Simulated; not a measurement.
## Bands, cutoff and cost in G0W0 for ZnSiAs2 (I-42d)

Wanted: a G0W0 gap for ZnSiAs2 (I-42d) that is converged in bands and cutoff, or an estimate of the limit.

Program: an electronic-structure code. Level of theory: G0W0 on LDA, plane waves, PAW; PAW set soft_1. Results are calculated unless marked as measured.

### 1. Starting point

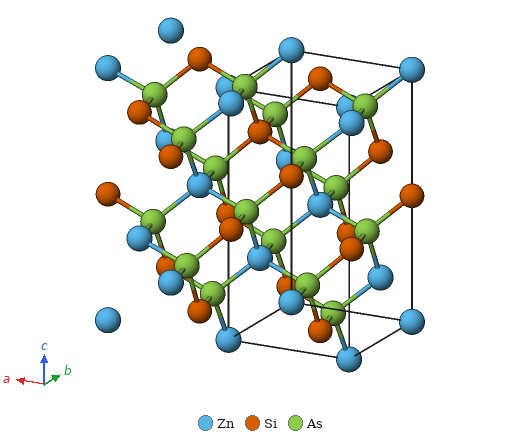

The starting structure, seen from a free direction (zinc blue, silicon orange, arsenic green). 2×1×1 cells are drawn. This picture shows the conventional cell, with its axes. Bonds to atoms that aren't drawn are left out. Some periodic images of atoms are drawn too.

The cell and positions are those that the Materials Project relaxed with its own functionals (PBE, PBE+U or r2SCAN), kept fixed.

### 2. 154 empty bands, screening to 54 eV

Now the one-shot GW correction: screening in the RPA, then the self-energy of the levels asked for. This step takes PAW set soft_1 files.

File input.yaml:

```yaml
crystal:
  lattice:
    - [-2.8034814401, 2.8034814401, 5.4693400406]
    - [2.8034814401, -2.8034814401, 5.4693400406]
    - [2.8034814401, 2.8034814401, -5.4693400406]
  atoms:
    - { symbol: Zn, position: [0.0, 0.0, 0.0] }
    - { symbol: Zn, position: [0.75, 0.25, 0.5] }
    - { symbol: Si, position: [0.5, 0.5, 0.0] }
    - { symbol: Si, position: [0.25, 0.75, 0.5] }
    - { symbol: As, position: [0.875, 0.86220828, 0.48720828] }
    - { symbol: As, position: [0.13779172, 0.625, 0.01279172] }
    - { symbol: As, position: [0.61220828, 0.125, 0.98720828] }
    - { symbol: As, position: [0.375, 0.38779172, 0.51279172] }
kpoints:
  mp_grid: { grid: [4, 4, 4] }
hamiltonian:
  xc: lda
  pseudopotentials: { kind: paw, paw: { folder: soft_1 }, xc_functional: pbe }
scf:
  occupations: { method: fixed }
gw:
  n_empty_bands: 154
  ecut_chi: 54
  qp_bands: [v2, c2]
  qp_kpoints: band_edges
  screening: { model: contour_deformation }
```

Started as:

```console
$ dft run input.yaml --threads 24 --pin off --max-ram 82944MiB --backend cuda --events-out ev --progress --plain --runs-dir out --devices 1 --max-vram 78GiB
```

Numbers of over 12 decimals in the logs are rounded to 6 here.

Log:

```text
GPUs: using 1 of 1 available (devices: 1).
Engine: dft, aarch64-unknown-linux-gnu
Pseudopotentials: kind: paw
Pseudopotential: Zn, paw, valence charge 12, recommended cutoff 420 eV (normal), soft_1/Zn.paw
Pseudopotential: Si, paw, valence charge 4, recommended cutoff 420 eV (normal), soft_1/Si.paw
Pseudopotential: As, paw, valence charge 15, recommended cutoff 420 eV (normal), soft_1/As.paw
Functional definition: SPW92
  exchange = slater_x
  correlation = pw_c
[...]
Crystal: 8 atoms, lattice volume = 171.945 Å³
Basis set: ecut = 420 eV, 3387 PW (Γ)
Bands: 56, of which v1, the nominal top of the filled ones, is band 46 counted from 1 (45 counted from 0)
Symmetry: 8 space group operations
Space group: I-42d (ITA 122), of the structure as read, at distance tolerance 5.6e-5 Å
k-points: 13 of 64 (time reversal used)
Non-local potential: Zn, projectors of the file, l = 0: 2, l = 1: 2, l = 2: 3, l = 3: 1
Non-local potential: Si, projectors of the file, l = 0: 2, l = 1: 2, l = 2: 1
Non-local potential: As, projectors of the file, l = 0: 2, l = 1: 2, l = 2: 3, l = 3: 1
PAW form: soft (Blöchl's): semilocal exchange-correlation on the pseudo side does not see the compensation charge
PAW frozen core: Zn, regenerated for the run's functional, and the local potential with it (the file was generated under x = pbe(κ = 0.804, μ = 0.219515), c = pbe(β = 0.066725))
PAW frozen core: Si, regenerated for the run's functional, and the local potential with it (the file was generated under x = pbe(κ = 0.804, μ = 0.219515), c = pbe(β = 0.066725))
PAW frozen core: As, regenerated for the run's functional, and the local potential with it (the file was generated under x = pbe(κ = 0.804, μ = 0.219515), c = pbe(β = 0.066725))
PAW one-centre angular grid: Zn, 590 points (default); XC on 64 Gauss nodes
PAW one-centre angular grid: Si, 110 points (default); XC on 64 Gauss nodes
PAW one-centre angular grid: As, 590 points (default); XC on 64 Gauss nodes
Initial density: superposition of atomic densities (chi_scale 0.1, normalization cell, long waves kept (reshape's long-wave potential 0.02 eV rms))
Initial wavefunctions: pseudopotential atomic-orbital guess
[...]
Functional: x = slater, c = lda
SCF iter   1: F=—  HF=-26806.511109 eV  |F-HF|=—  |Δ(HF+E_count)|=         —  Δρ=3.88e-2  dr2=2.10e0  ethr=3.10e-3  ⟨swp⟩=5.0  Hψ=2572  notcnv=0  defer=95
preconditioner: auto → Resta (q_TF=auto, 2.458 Å⁻¹)  ε∞=5.2  [insulator: Δε(μ)=1.034 eV  Ē_g=10.023 eV  n_scr=36 (ndim 8)  ℏωp=20.4 eV  f_vac=0.000  ε∞_Penn≈5.2]
SCF iter   2: F=—  HF=-26806.094840 eV  |F-HF|=—  |Δ(HF+E_count)|=   4.16e-1  Δρ=2.01e-2  dr2=6.15e-1  ethr=2.28e-3  ⟨swp⟩=2.0  Hψ=1090  notcnv=0  defer=93
SCF iter   3: F=—  HF=-26806.011010 eV  |F-HF|=—  |Δ(HF+E_count)|=   8.38e-2  Δρ=1.38e-2  dr2=1.98e-1  ethr=6.68e-4  ⟨swp⟩=2.0  Hψ=1008  notcnv=0  defer=90
SCF iter   4: F=—  HF=-26805.912650 eV  |F-HF|=—  |Δ(HF+E_count)|=   9.84e-2  Δρ=3.16e-3  dr2=1.24e-2  ethr=2.15e-4  ⟨swp⟩=2.2  Hψ=1162  notcnv=0  defer=99
SCF iter   5: F=—  HF=-26805.912063 eV  |F-HF|=—  |Δ(HF+E_count)|=   5.87e-4  Δρ=4.04e-4  dr2=3.77e-4  ethr=1.35e-5  ⟨swp⟩=2.5  Hψ=987  notcnv=0  defer=104
SCF iter   6: F=—  HF=-26805.912210 eV  |F-HF|=—  |Δ(HF+E_count)|=   1.47e-4  Δρ=2.31e-4  dr2=8.29e-5  ethr=4.10e-7  ⟨swp⟩=2.0  Hψ=1273  notcnv=0  defer=104
SCF iter   7: F=—  HF=-26805.912194 eV  |F-HF|=—  |Δ(HF+E_count)|=   1.62e-5  Δρ=6.95e-5  dr2=8.90e-6  ethr=9.02e-8  ⟨swp⟩=2.0  Hψ=1280  notcnv=0  defer=71
SCF iter   8: F=—  HF=-26805.912184 eV  |F-HF|=—  |Δ(HF+E_count)|=   9.61e-6  Δρ=2.69e-5  dr2=5.40e-7  ethr=9.68e-9  ⟨swp⟩=2.0  Hψ=1280  notcnv=0  defer=69
SCF iter   9: F=-26805.912185 eV  HF=-26805.912185 eV  |F-HF|=7.62e-9  |Δ(HF+E_count)|=   6.09e-7  Δρ=4.23e-6  dr2=2.26e-8  ethr=1.09e-10  ⟨swp⟩=12.0  Hψ=3451  notcnv=0
SCF 1 converged in 9 iterations: F = -26805.912185 eV  dr2 = 2.26e-8
  greatest PAW one-centre occupation: 0.999 electrons in one spin orbital (limit 2), on the As atom at site 6 (counted from 0), in its partial waves of l = 2
[...]
NSCF: frozen V_eff on 13 k-points
[...]
SCF converged after 9 iterations
[...]
k-point 12: bands = [... 42 lower, 5.4370, 5.4370, 6.1688, 6.1688, 8.6110, 8.6110, 8.7941, 8.7941, ... 6 higher]
--- G₀W₀: contour deformation, 7 samples at zero and on the imaginary axis and 1 off it, 64 q-points, 154 empty bands' worth ---
  eigenvalues of the whole cell's RPA ε∞ on this k-mesh (on a slab, of 1 + 4πα/V) = 16.1243, 16.1243, 18.0805; static W/v taken at q = 0 is 0.059847
  bands read: the sum over 200 bands ends inside a degenerate multiplet in 1 slot, whose members it reads at an even weight; the widest, k=0: bands 200 to 201 (counted from 1) at 1/2 each
  gw.qp_kpoints: band_edges: 9 of 13 stored k-points solved, in 2 passes; an edge of the gap read off the rows below is read off those points alone
    valence top: of the k-points left out ik 4 came nearest to being solved in a further pass, in band 46 (counted from 1, as in the quasiparticle table): it holds the edge there only if its correction is more favourable than any solved in that band by at least 0.826 eV; those differ by 0.114 eV
    conduction bottom: of the k-points left out ik 4 came nearest to being solved in a further pass, in band 47 (counted from 1, as in the quasiparticle table): it holds the edge there only if its correction is more favourable than any solved in that band by at least 0.890 eV; those differ by 0.688 eV
    ik  band        ε_KS         Σx   Σc(E_QP)       V_xc       Z   E_QP_lin       E_QP  E_QP is
     0    45      7.2395   -17.2277     1.4527   -15.8795  0.7660     7.3439     7.3441  root
     0    46      7.3720   -17.2848     1.4486   -15.9250  0.7658     7.4608     7.4610  root
     0    47      8.3123   -11.4139    -3.4183   -15.9383  0.7726     9.4220     9.4184  root
     0    48      8.4416    -7.2454    -3.5235   -11.1577  0.7778     8.8338     8.8304  root
     1    45      6.1358   -16.2909     1.7661   -14.4884  0.7503     6.0995     6.0995  root
     1    46      7.0379   -17.0527     1.5431   -15.5890  0.7632     7.1172     7.1174  root
     1    47      9.0850    -7.8177    -3.6563   -11.9614  0.7732     9.5787     9.5724  root
     1    48      9.5227   -10.0949    -3.7047   -14.5876  0.7599    10.3374    10.3106  root
     2    45      6.7274   -17.0272     1.7425   -15.3086  0.7586     6.7513     6.7513  root
     2    46      6.7274   -17.0272     1.7425   -15.3086  0.7586     6.7513     6.7513  root
     2    47      8.4876    -9.8309    -3.4351   -14.0148  0.7722     9.2563     9.2364  root
     2    48      8.4876    -9.8309    -3.4351   -14.0148  0.7722     9.2563     9.2364  root
     3    45      6.5106   -16.3222     1.5674   -14.8120  0.7590     6.5677     6.5678  root
     3    46      6.9930   -16.8326     1.4916   -15.4076  0.7623     7.0594     7.0595  root
     3    47      9.4464    -8.0570    -3.7606   -12.3263  0.7667     9.9624     9.9550  root
     3    48      9.5846   -10.2678    -3.6973   -14.7973  0.7605    10.4509    10.4167  root
     6    45      6.7338   -16.9657     1.6609   -15.3480  0.7599     6.7768     6.7769  root
     6    46      6.7988   -16.8678     1.6124   -15.3048  0.7601     6.8482     6.8483  root
     6    47      8.8711    -9.6710    -3.5250   -13.9488  0.7697     9.6448     9.6240  root
     6    48      9.1764    -8.4586    -3.6243   -12.6055  0.7694     9.7066     9.6990  root
     8    45      6.5878   -16.2879     1.5215   -14.8193  0.7599     6.6406     6.6407  root
     8    46      6.5878   -16.2879     1.5215   -14.8193  0.7599     6.6406     6.6407  root
     8    47      8.6676    -7.4628    -3.5351   -11.4586  0.7767     9.1334     9.1282  root
     8    48      9.4607    -9.1159    -3.6624   -13.3650  0.7629    10.0580    10.0475  root
[...]
10    45      6.2215   -16.8316     1.8134   -15.0327  0.7542     6.2360     6.2360  root
    10    46      6.6832   -16.6978     1.7316   -14.9738  0.7575     6.6908     6.6908  root
    10    47      9.0085    -8.2288    -3.5947   -12.3645  0.7689     9.5575     9.5494  root
    10    48      9.8547    -8.3512    -3.9408   -12.9387  0.7603    10.5161    10.5014  root
    12    45      6.1688   -16.4531     1.9264   -14.5021  0.7520     6.1441     6.1441  root
    12    46      6.1688   -16.4531     1.9264   -14.5021  0.7520     6.1441     6.1441  root
    12    47      8.6110    -7.6502    -3.4873   -11.5557  0.7766     9.0333     9.0291  root
    12    48      8.6110    -7.6502    -3.4873   -11.5557  0.7766     9.0333     9.0291  root
```

Elapsed: 5.2 s, on 1 × NVIDIA GB200 (shared by 2 runs) with 24 threads of Arm Neoverse V2, shared host; peak memory 1.4 GiB; 18 s of CPU time.

Reading the cycles: dr2 is the Hartree energy of the density residual (eV), the measure of convergence; HF is the Harris–Foulkes estimate of the energy, which meets the free energy F at convergence.

This step gave:

* bands summed: 200
* RPA ε∞ on this mesh (eigenvalues): 16.12, 16.12, 18.08
* plane waves in the screening matrix: 147
* q-points in the mesh: 64
* G0W0 gap on the mesh: 1.369 eV
* k of the valence top: 0, 0, 0
* k of the conduction bottom: 0, 0, 0
* starting gap on the mesh: 0.9403 eV
* Z at the valence top: 0.7658
* Z at the conduction bottom: 0.7778
* least direct G0W0 gap on the computed points: 1.369 eV

The gap on the mesh goes from 0.94 eV to 1.37 eV, a correction of +0.43 eV, though a band edge has moved to another state.

### 3. 438 empty bands, screening to 108 eV

Another rung: the empty bands reach about as high as the screening cutoff, so the two stay in balance.

input.yaml: that of step 2 with these lines changed.

```diff
@@ -22,4 +22,4 @@
 gw:
-  n_empty_bands: 154
-  ecut_chi: 54
+  n_empty_bands: 438
+  ecut_chi: 108
   qp_bands: [v2, c2]
```

Log:

```text
GPUs: using 1 of 1 available (devices: 1).
[...]
Crystal: 8 atoms, lattice volume = 171.945 Å³
Basis set: ecut = 420 eV, 3387 PW (Γ)
Bands: 56, of which v1, the nominal top of the filled ones, is band 46 counted from 1 (45 counted from 0)
Symmetry: 8 space group operations
[...]
k-points: 13 of 64 (time reversal used)
[...]
SCF iter   1: F=—  HF=-26806.511109 eV  |F-HF|=—  |Δ(HF+E_count)|=         —  Δρ=3.88e-2  dr2=2.10e0  ethr=3.10e-3  ⟨swp⟩=5.0  Hψ=2572  notcnv=0  defer=95
[...]
SCF iter   9: F=-26805.912185 eV  HF=-26805.912185 eV  |F-HF|=7.62e-9  |Δ(HF+E_count)|=   6.09e-7  Δρ=4.23e-6  dr2=2.26e-8  ethr=1.09e-10  ⟨swp⟩=12.0  Hψ=3451  notcnv=0
SCF 1 converged in 9 iterations: F = -26805.912185 eV  dr2 = 2.26e-8
[...]
NSCF: frozen V_eff on 13 k-points
[...]
SCF converged after 9 iterations
[...]
k-point 12: bands = [... 42 lower, 5.4370, 5.4370, 6.1688, 6.1688, 8.6110, 8.6110, 8.7941, 8.7941, ... 6 higher]
[...]
0    45      7.2395   -17.2277     1.0996   -15.8795  0.7621     6.9897     6.9909  root
     0    46      7.3720   -17.2848     1.1057   -15.9250  0.7618     7.1167     7.1180  root
     0    47      8.3123   -11.4139    -3.8294   -15.9383  0.7702     9.0219     9.0072  root
     0    48      8.4416    -7.2454    -3.6951   -11.1577  0.7768     8.6597     8.6588  root
     1    45      6.1358   -16.2909     1.5058   -14.4884  0.7478     5.8369     5.8392  root
     1    46      7.0379   -17.0527     1.2006   -15.5890  0.7597     6.7734     6.7749  root
     1    47      9.0850    -7.8177    -3.8600   -11.9614  0.7718     9.3706     9.3688  root
     1    48      9.5227   -10.0949    -4.0213   -14.5876  0.7569    10.0002     9.9941  root
[...]
12    45      6.1688   -16.4531     1.6299   -14.5021  0.7495     5.8449     5.8476  root
    12    46      6.1688   -16.4531     1.6299   -14.5021  0.7495     5.8449     5.8476  root
    12    47      8.6110    -7.6502    -3.6764   -11.5557  0.7753     8.8411     8.8400  root
    12    48      8.6110    -7.6502    -3.6764   -11.5557  0.7753     8.8411     8.8400  root
```

Wall time 11 s (1 × NVIDIA GB200 (shared by 2 runs) with 24 threads); peak memory 2.2 GiB.

This step gave:

| Property | Result |
| --- | --- |
| bands summed | 484 |
| RPA ε∞ on this mesh (eigenvalues) | 15.96, 15.96, 17.77 |
| plane waves in the screening matrix | 445 |
| q-points in the mesh | 64 |
| G0W0 gap on the mesh | 1.541 eV |
| k of the valence top | 0, 0, 0 |
| k of the conduction bottom | 0, 0, 0 |
| starting gap on the mesh | 0.9403 eV |
| Z at the valence top | 0.7618 |
| Z at the conduction bottom | 0.7768 |
| least direct G0W0 gap on the computed points | 1.541 eV |

Against the run with 4×4×4 mesh, 154 empty bands, screening to 54 eV, PAW set soft_1 files, the gap moves by +0.17 eV.

### 4. 942 empty bands, screening to 180 eV

input.yaml: that of step 3 with these lines changed.

```diff
@@ -22,4 +22,4 @@
 gw:
-  n_empty_bands: 438
-  ecut_chi: 108
+  n_empty_bands: 942
+  ecut_chi: 180.0
   qp_bands: [v2, c2]
```

Log:

```text
GPUs: using 1 of 1 available (devices: 1).
[...]
Crystal: 8 atoms, lattice volume = 171.945 Å³
Basis set: ecut = 420 eV, 3387 PW (Γ)
Bands: 56, of which v1, the nominal top of the filled ones, is band 46 counted from 1 (45 counted from 0)
Symmetry: 8 space group operations
[...]
k-points: 13 of 64 (time reversal used)
[...]
1    47      9.0850    -7.8177    -3.9407   -11.9614  0.7716     9.2890     9.2881  root
     1    48      9.5227   -10.0949    -4.1611   -14.5876  0.7567     9.8571     9.8544  root
[...]
12    45      6.1688   -16.4531     1.5097   -14.5021  0.7492     5.7220     5.7275  root
    12    46      6.1688   -16.4531     1.5097   -14.5021  0.7492     5.7220     5.7275  root
    12    47      8.6110    -7.6502    -3.7540   -11.5557  0.7752     8.7628     8.7624  root
    12    48      8.6110    -7.6502    -3.7540   -11.5557  0.7752     8.7628     8.7624  root
[key lines of the parts left out:]
SCF converged after 9 iterations
```

It took 39 s on 1 × NVIDIA GB200 (shared by 2 runs) with 24 threads; peak memory 3.9 GiB; 1.8 min of CPU time.

This step gave:

```yaml
bands_summed: 988
rpa_eps_infinity_on_this_mesh_eigenvalues: 15.97, 15.97, 17.78
plane_waves_in_the_screening_matrix: 951
g0w0_gap_on_the_mesh: 1.612 eV
k_of_the_valence_top: 0, 0, 0
k_of_the_conduction_bottom: 0, 0, 0
starting_gap_on_the_mesh: 0.9403 eV
least_direct_g0w0_gap_on_the_computed_points: 1.612 eV
```

Against the run with 4×4×4 mesh, 438 empty bands, screening to 108 eV, PAW set soft_1 files, the gap moves by +0.07 eV.

(Continued in part 2 of 2.)

[Paths, hosts, dates, memory and timing lines, banners, echoed tables and standing remarks are left out of the program output.]

[Logs are printed without paths, hosts, clocks, repeated set-up lines and the standing remarks that a program may print on its own settings, such as how far it seeks lower states.]

[Runs of the session that timed out or met a known fault of the program may be left out.]

[Cells called generated may have been cut or substituted from an entry of the Crystallography Open Database or the Materials Project.]

[Hosts, paths, dates, database ids (printed as entryN), source tags and the programs' standing remarks are cut or masked in the printed files.]
